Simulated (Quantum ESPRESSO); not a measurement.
**Single-point calculation, with input and output: Cr**

- system: Cr (Im-3m, 1 atom in the cell)
- method: Kohn-Sham DFT of a periodic cell, LDA, GBRV 1.5 LDA, spin-polarised (Quantum ESPRESSO 7.5)

The structure derives from a Materials Project entry. The volume is scaled by 0.94.

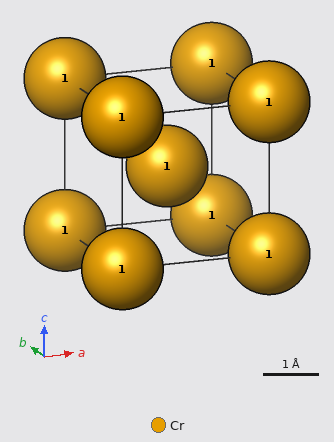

*The input geometry (spheres-only view of the cell 2 times as large as that of the calculation, set on its symmetry axes, seen slightly off an axis; atoms are numbered from 1 in the order of the input). An atom can appear more than once, as a periodic image.*

**Results in brief**

| quantity | value |
| --- | --- |
| outcome | converged |
| space group (tolerance 0.01 Å) | Im-3m (229) |
| electrons treated | 14 |
| free energy | −2387.5267 eV |
| gap on the k-point mesh | none (metallic) |
| net moment of the cell | 0.00 μB |
| integrated absolute moment | 0.00 μB |
| pressure | −28.96 GPa |
| hardware | 2 threads of Intel Xeon (Sapphire Rapids), 16 GiB of memory available, shared host |
| wall time | 11 s (CPU time 21 s) |
| peak memory | 0.14 GiB |

**Remarks**

Notes on the run: negative rho. The cell is under a tension of 29 GPa at this level, so it is not at its equilibrium volume.

**Input file**
```
&CONTROL
  calculation = 'scf'
  prefix = 'pwscf'
  outdir = './tmp'
  pseudo_dir = './pseudo'
  tstress = .true.
  disk_io = 'nowf'
/
&SYSTEM
  ibrav = 0
  nat = 1
  ntyp = 1
  ecutwfc = 45
  ecutrho = 360
  nbnd = 16
  occupations = 'smearing'
  smearing = 'fd'
  degauss = 0.00367493
  nspin = 2
  starting_magnetization(1) = 0.2143
/
&ELECTRONS
  conv_thr = 2d-10
  electron_maxstep = 120
  mixing_beta = 0.3
/
ATOMIC_SPECIES
Cr    51.9961 cr_lda_v1.5.uspp.F.UPF
CELL_PARAMETERS angstrom
  -1.4541462833    1.4541462833    1.4541462833
   1.4541462833   -1.4541462833    1.4541462833
   1.4541462833    1.4541462833   -1.4541462833
ATOMIC_POSITIONS crystal
Cr     0.0000000000    0.0000000000    0.0000000000
K_POINTS automatic
12 12 12 0 0 0
```

Run as:
```bash
OMP_NUM_THREADS=1 mpirun -n 2 pw.x -nk 2 -in pw.in > pw.out
```

**The program's output**
```
This program is part of the open-source Quantum ESPRESSO suite
     for quantum simulation of materials; please cite
         "P. Giannozzi et al., J. Phys.:Condens. Matter 21 395502 (2009);
         "P. Giannozzi et al., J. Phys.:Condens. Matter 29 465901 (2017);
         "P. Giannozzi et al., J. Chem. Phys. 152 154105 (2020);
          URL
     in publications or presentations arising from this work. More details at

     Message from routine setup:
     using ibrav=0 with symmetry is DISCOURAGED, use correct ibrav instead

     K-points division:     npool     =       2
     Subspace diagonalization in iterative solution of the eigenvalue problem:
     a serial algorithm will be used

     G-vector sticks info
     --------------------
     sticks:   dense  smooth     PW     G-vecs:    dense   smooth      PW
     Sum         619     307    129                 9597     3367     935

     Using Slab Decomposition

     bravais-lattice index     =            0
     lattice parameter (alat)  =       4.7596  a.u.
     unit-cell volume          =      83.0005 (a.u.)^3
     number of atoms/cell      =            1
     number of atomic types    =            1
     number of electrons       =        14.00
     number of Kohn-Sham states=           16
     kinetic-energy cutoff     =      45.0000  Ry
     charge density cutoff     =     360.0000  Ry
     scf convergence threshold =      2.0E-10
     mixing beta               =       0.3000
     number of iterations used =            8  plain     mixing
     Exchange-correlation=  SLA  PZ   NOGX NOGC
                           (   1   1   0   0   0   0   0)

     celldm(1)=   4.759569  celldm(2)=   0.000000  celldm(3)=   0.000000
     celldm(4)=   0.000000  celldm(5)=   0.000000  celldm(6)=   0.000000

     crystal axes: (cart. coord. in units of alat)
               a(1) = (  -0.577350   0.577350   0.577350 )
               a(2) = (   0.577350  -0.577350   0.577350 )
               a(3) = (   0.577350   0.577350  -0.577350 )

     reciprocal axes: (cart. coord. in units 2 pi/alat)
               b(1) = ( -0.000000  0.866025  0.866025 )
               b(2) = (  0.866025 -0.000000  0.866025 )
               b(3) = (  0.866025  0.866025  0.000000 )

     PseudoPot. # 1 for Cr read from file:
     cr_lda_v1.5.uspp.F.UPF
     Pseudo is Ultrasoft + core correction, Zval = 14.0
     Generated by new atomic code, or converted to UPF format
     Using radial grid of  857 points,  6 beta functions with:
                l(1) =   0
                l(2) =   0
                l(3) =   1
                l(4) =   1
                l(5) =   2
                l(6) =   2
     Q(r) pseudized with  8 coefficients,  rinner =    0.950   0.950   0.950
                                                       0.950   0.950

     atomic species   valence    mass     pseudopotential
     Cr               14.00    51.99610     Cr( 1.00)

     Starting magnetic structure
     atomic species   magnetization
     Cr              0.214

     48 Sym. Ops., with inversion, found

   Cartesian axes

     site n.     atom                  positions (alat units)
         1        Cr     tau(   1) = (   0.0000000   0.0000000   0.0000000  )

     number of k points=    72  Fermi-Dirac smearing, width (Ry)=  0.0037
                       cart. coord. in units 2pi/alat
        k(    1) = (   0.0000000   0.0000000   0.0000000), wk =   0.0005787
        k(    2) = (   0.0721688   0.0721688   0.0000000), wk =   0.0069444
        k(    3) = (   0.1443376   0.1443376   0.0000000), wk =   0.0069444
        k(    4) = (   0.2165064   0.2165064   0.0000000), wk =   0.0069444
        k(    5) = (   0.2886751   0.2886751   0.0000000), wk =   0.0069444
        k(    6) = (   0.3608439   0.3608439   0.0000000), wk =   0.0069444
        k(    7) = (  -0.4330127  -0.4330127   0.0000000), wk =   0.0034722
        k(    8) = (   0.1443376   0.0721688   0.0721688), wk =   0.0138889
        k(    9) = (   0.2165064   0.1443376   0.0721688), wk =   0.0277778
        k(   10) = (   0.2886751   0.2165064   0.0721688), wk =   0.0277778
        k(   11) = (   0.3608439   0.2886751   0.0721688), wk =   0.0277778
        k(   12) = (   0.4330127   0.3608439   0.0721688), wk =   0.0277778
        k(   13) = (   0.2886751   0.1443376   0.1443376), wk =   0.0138889
        k(   14) = (   0.3608439   0.2165064   0.1443376), wk =   0.0277778
        k(   15) = (   0.4330127   0.2886751   0.1443376), wk =   0.0277778
        k(   16) = (   0.5051815   0.3608439   0.1443376), wk =   0.0138889
        k(   17) = (   0.4330127   0.2165064   0.2165064), wk =   0.0138889
        k(   18) = (   0.5051815   0.2886751   0.2165064), wk =   0.0277778
        k(   19) = (   0.5773503   0.2886751   0.2886751), wk =   0.0046296
        k(   20) = (   0.1443376   0.1443376   0.1443376), wk =   0.0046296
        k(   21) = (   0.2165064   0.2165064   0.1443376), wk =   0.0138889
        k(   22) = (   0.2886751   0.2886751   0.1443376), wk =   0.0138889
        k(   23) = (   0.3608439   0.3608439   0.1443376), wk =   0.0138889
        k(   24) = (   0.4330127   0.4330127   0.1443376), wk =   0.0069444
        k(   25) = (  -0.0000000  -0.0000000   0.1443376), wk =   0.0034722
        k(   26) = (   0.2886751   0.2165064   0.2165064), wk =   0.0138889
        k(   27) = (   0.3608439   0.2886751   0.2165064), wk =   0.0277778
        k(   28) = (   0.4330127   0.3608439   0.2165064), wk =   0.0277778
        k(   29) = (   0.0000000  -0.0721688   0.2165064), wk =   0.0138889
        k(   30) = (   0.4330127   0.2886751   0.2886751), wk =   0.0138889
        k(   31) = (   0.5051815   0.3608439   0.2886751), wk =   0.0138889
        k(   32) = (   0.0000000  -0.1443376   0.2886751), wk =   0.0138889
        k(   33) = (   0.0721688  -0.0721688   0.2886751), wk =   0.0138889
        k(   34) = (  -0.0000000  -0.2165064   0.3608439), wk =   0.0138889
        k(   35) = (   0.0721688  -0.1443376   0.3608439), wk =   0.0277778
        k(   36) = (   0.0000000  -0.2886751   0.4330127), wk =   0.0138889
        k(   37) = (   0.0721688  -0.2165064   0.4330127), wk =   0.0277778
        k(   38) = (   0.1443376  -0.1443376   0.4330127), wk =   0.0138889
        k(   39) = (  -0.8660254  -0.3608439  -0.3608439), wk =   0.0069444
        k(   40) = (  -0.7938566  -0.2886751  -0.3608439), wk =   0.0277778
        k(   41) = (  -0.7216878  -0.2165064  -0.3608439), wk =   0.0277778
        k(   42) = (  -0.7216878  -0.2886751  -0.2886751), wk =   0.0138889
        k(   43) = (  -0.6495191  -0.2165064  -0.2886751), wk =   0.0138889
        k(   44) = (   0.2886751   0.2886751   0.2886751), wk =   0.0046296
        k(   45) = (   0.3608439   0.3608439   0.2886751), wk =   0.0138889
        k(   46) = (   0.4330127   0.4330127   0.2886751), wk =   0.0069444
        k(   47) = (   0.0000000   0.0000000   0.2886751), wk =   0.0034722
        k(   48) = (   0.4330127   0.3608439   0.3608439), wk =   0.0138889
        k(   49) = (   0.0000000  -0.0721688   0.3608439), wk =   0.0138889
        k(   50) = (  -0.0000000  -0.1443376   0.4330127), wk =   0.0138889
        k(   51) = (   0.0721688  -0.0721688   0.4330127), wk =   0.0138889
        k(   52) = (   0.0000000  -0.2165064   0.5051815), wk =   0.0138889
        k(   53) = (   0.0721688  -0.1443376   0.5051815), wk =   0.0277778
        k(   54) = (  -0.8660254  -0.2886751  -0.2886751), wk =   0.0069444
        k(   55) = (  -0.7938566  -0.2165064  -0.2886751), wk =   0.0277778
        k(   56) = (  -0.7216878  -0.1443376  -0.2886751), wk =   0.0138889
        k(   57) = (  -0.7216878  -0.2165064  -0.2165064), wk =   0.0138889
        k(   58) = (   0.4330127   0.4330127   0.4330127), wk =   0.0011574
        k(   59) = (   0.0000000   0.0000000   0.4330127), wk =   0.0034722
        k(   60) = (  -0.0000000  -0.0721688   0.5051815), wk =   0.0138889
        k(   61) = (   0.0000000  -0.1443376   0.5773503), wk =   0.0138889
        k(   62) = (   0.0721688  -0.0721688   0.5773503), wk =   0.0138889
        k(   63) = (  -0.8660254  -0.2165064  -0.2165064), wk =   0.0069444
        k(   64) = (  -0.7938566  -0.1443376  -0.2165064), wk =   0.0277778
        k(   65) = (  -0.7216878  -0.1443376  -0.1443376), wk =   0.0046296
        k(   66) = (  -0.0000000  -0.0000000   0.5773503), wk =   0.0034722
        k(   67) = (   0.0000000  -0.0721688   0.6495191), wk =   0.0138889
        k(   68) = (  -0.8660254  -0.1443376  -0.1443376), wk =   0.0069444
        k(   69) = (  -0.7938566  -0.0721688  -0.1443376), wk =   0.0138889
        k(   70) = (   0.0000000   0.0000000   0.7216878), wk =   0.0034722
        k(   71) = (  -0.8660254  -0.0721688  -0.0721688), wk =   0.0069444
        k(   72) = (  -0.8660254  -0.8660254  -0.8660254), wk =   0.0005787

     Dense  grid:     9597 G-vectors     FFT dimensions: (  30,  30,  30)

     Smooth grid:     3367 G-vectors     FFT dimensions: (  24,  24,  24)

     Check: negative core charge=   -0.000012
     Generating pointlists ...
     new r_m :   0.4125 (alat units)  1.9633 (a.u.) for type    1

     Initial potential from superposition of free atoms

     starting charge      13.0000, renormalised to      14.0000

     negative rho (up, down):  4.581E-04 2.964E-04
     Starting wfcs are   10 randomized atomic wfcs +    6 random wfcs

     Self-consistent Calculation

     iteration #  1     ecut=    45.00 Ry     beta= 0.30
     Davidson diagonalization with overlap
     ethr =  1.00E-02,  avg # of iterations =  5.4

     negative rho (up, down):  5.104E-04 4.559E-04

     total energy              =    -175.15658043 Ry
     estimated scf accuracy    <       2.30470202 Ry

     total magnetization       =     0.50 Bohr mag/cell
     absolute magnetization    =     0.52 Bohr mag/cell

     iteration #  2     ecut=    45.00 Ry     beta= 0.30
     Davidson diagonalization with overlap
     ethr =  1.00E-02,  avg # of iterations =  1.5

     negative rho (up, down):  4.105E-04 5.130E-04

     total energy              =    -175.43103439 Ry
     estimated scf accuracy    <       0.11596237 Ry

     total magnetization       =     0.70 Bohr mag/cell
     absolute magnetization    =     0.71 Bohr mag/cell

     iteration #  3     ecut=    45.00 Ry     beta= 0.30
     Davidson diagonalization with overlap
     ethr =  8.28E-04,  avg # of iterations =  2.3

     negative rho (up, down):  4.794E-05 4.893E-04

     total energy              =    -175.46145966 Ry
     estimated scf accuracy    <       0.03149067 Ry

     total magnetization       =     0.58 Bohr mag/cell
     absolute magnetization    =     0.59 Bohr mag/cell

     iteration #  4     ecut=    45.00 Ry     beta= 0.30
     Davidson diagonalization with overlap
     ethr =  2.25E-04,  avg # of iterations =  1.7

     negative rho (up, down):  2.171E-04 4.874E-04

     total energy              =    -175.46150160 Ry
     estimated scf accuracy    <       0.05137005 Ry

     total magnetization       =     0.02 Bohr mag/cell
     absolute magnetization    =     0.04 Bohr mag/cell

     iteration #  5     ecut=    45.00 Ry     beta= 0.30
     Davidson diagonalization with overlap
     ethr =  2.25E-04,  avg # of iterations =  2.3

     negative rho (up, down):  4.159E-04 2.906E-04

     total energy              =    -175.47482032 Ry
     estimated scf accuracy    <       0.01299737 Ry

     total magnetization       =     0.05 Bohr mag/cell
     absolute magnetization    =     0.07 Bohr mag/cell

     iteration #  6     ecut=    45.00 Ry     beta= 0.30
     Davidson diagonalization with overlap
     ethr =  9.28E-05,  avg # of iterations =  1.4

     negative rho (up, down):  3.456E-04 3.721E-04

     total energy              =    -175.47851989 Ry
     estimated scf accuracy    <       0.00340531 Ry

     total magnetization       =    -0.11 Bohr mag/cell
     absolute magnetization    =     0.12 Bohr mag/cell

     iteration #  7     ecut=    45.00 Ry     beta= 0.30
     Davidson diagonalization with overlap
     ethr =  2.43E-05,  avg # of iterations =  1.5

     negative rho (up, down):  3.559E-04 3.616E-04

     total energy              =    -175.47996709 Ry
     estimated scf accuracy    <       0.00007200 Ry

     total magnetization       =     0.01 Bohr mag/cell
     absolute magnetization    =     0.02 Bohr mag/cell

     iteration #  8     ecut=    45.00 Ry     beta= 0.30
     Davidson diagonalization with overlap
     ethr =  5.14E-07,  avg # of iterations =  1.6

     negative rho (up, down):  3.480E-04 3.659E-04

     total energy              =    -175.47994872 Ry
     estimated scf accuracy    <       0.00002891 Ry

     total magnetization       =     0.00 Bohr mag/cell
     absolute magnetization    =     0.00 Bohr mag/cell

     iteration #  9     ecut=    45.00 Ry     beta= 0.30
     Davidson diagonalization with overlap
     ethr =  2.06E-07,  avg # of iterations =  1.8

     negative rho (up, down):  3.601E-04 3.556E-04

     total energy              =    -175.47996421 Ry
     estimated scf accuracy    <       0.00002517 Ry

     total magnetization       =     0.01 Bohr mag/cell
     absolute magnetization    =     0.01 Bohr mag/cell

     iteration # 10     ecut=    45.00 Ry     beta= 0.30
     Davidson diagonalization with overlap
     ethr =  1.80E-07,  avg # of iterations =  1.2

     negative rho (up, down):  3.608E-04 3.552E-04

     total energy              =    -175.47997259 Ry
     estimated scf accuracy    <       0.00000125 Ry

     total magnetization       =    -0.00 Bohr mag/cell
     absolute magnetization    =     0.00 Bohr mag/cell

     iteration # 11     ecut=    45.00 Ry     beta= 0.30
     Davidson diagonalization with overlap
     ethr =  8.96E-09,  avg # of iterations =  1.1

     negative rho (up, down):  3.575E-04 3.581E-04

     total energy              =    -175.47997345 Ry
     estimated scf accuracy    <       0.00000181 Ry

     total magnetization       =    -0.00 Bohr mag/cell
     absolute magnetization    =     0.00 Bohr mag/cell

     iteration # 12     ecut=    45.00 Ry     beta= 0.30
     Davidson diagonalization with overlap
     ethr =  8.96E-09,  avg # of iterations =  1.1

     negative rho (up, down):  3.577E-04 3.579E-04

     total energy              =    -175.47997402 Ry
     estimated scf accuracy    <       0.00000002 Ry

     total magnetization       =     0.00 Bohr mag/cell
     absolute magnetization    =     0.00 Bohr mag/cell

     iteration # 13     ecut=    45.00 Ry     beta= 0.30
     Davidson diagonalization with overlap
     ethr =  1.36E-10,  avg # of iterations =  1.0

     negative rho (up, down):  3.578E-04 3.579E-04

     total energy              =    -175.47997402 Ry
     estimated scf accuracy    <          1.4E-09 Ry

     total magnetization       =     0.00 Bohr mag/cell
     absolute magnetization    =     0.00 Bohr mag/cell

     iteration # 14     ecut=    45.00 Ry     beta= 0.30
     Davidson diagonalization with overlap
     ethr =  1.01E-11,  avg # of iterations =  1.0

     negative rho (up, down):  3.578E-04 3.578E-04

     Magnetic moment per site  (integrated on atomic sphere of radius R)
     atom   1 (R=0.412)  charge= 12.2836  magn=  0.0000

     End of self-consistent calculation

     Number of k-points >= 100: set verbosity='high' to print the bands.

     the Fermi energy is    17.7498 ev

!    total energy              =    -175.47997402 Ry
     estimated scf accuracy    <          1.2E-10 Ry
     smearing contrib. (-TS)   =      -0.00035682 Ry
     internal energy E=F+TS    =    -175.47961720 Ry

     The total energy is F=E-TS. E is the sum of the following terms:
     one-electron contribution =     -61.53769845 Ry
     hartree contribution      =      37.93611054 Ry
     xc contribution           =     -22.09167697 Ry
     ewald contribution        =    -129.78635232 Ry

     total magnetization       =     0.00 Bohr mag/cell
     absolute magnetization    =     0.00 Bohr mag/cell

     convergence has been achieved in  14 iterations

     Computing stress (Cartesian axis) and pressure

     negative rho (up, down):  3.578E-04 3.578E-04
          total   stress  (Ry/bohr**3)                   (kbar)     P=     -289.63
  -0.00196885  -0.00000000  -0.00000000         -289.63       -0.00       -0.00
  -0.00000000  -0.00196885  -0.00000000           -0.00     -289.63       -0.00
  -0.00000000  -0.00000000  -0.00196885           -0.00       -0.00     -289.63

=------------------------------------------------------------------------------=
   JOB DONE.
=------------------------------------------------------------------------------=
```

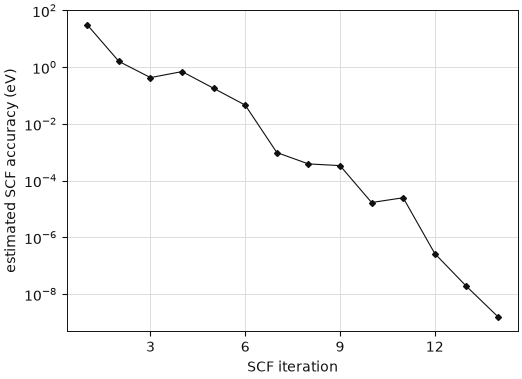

*Convergence of the self-consistent field: estimated SCF accuracy against the iteration.*

The field takes 14 iterations in all.
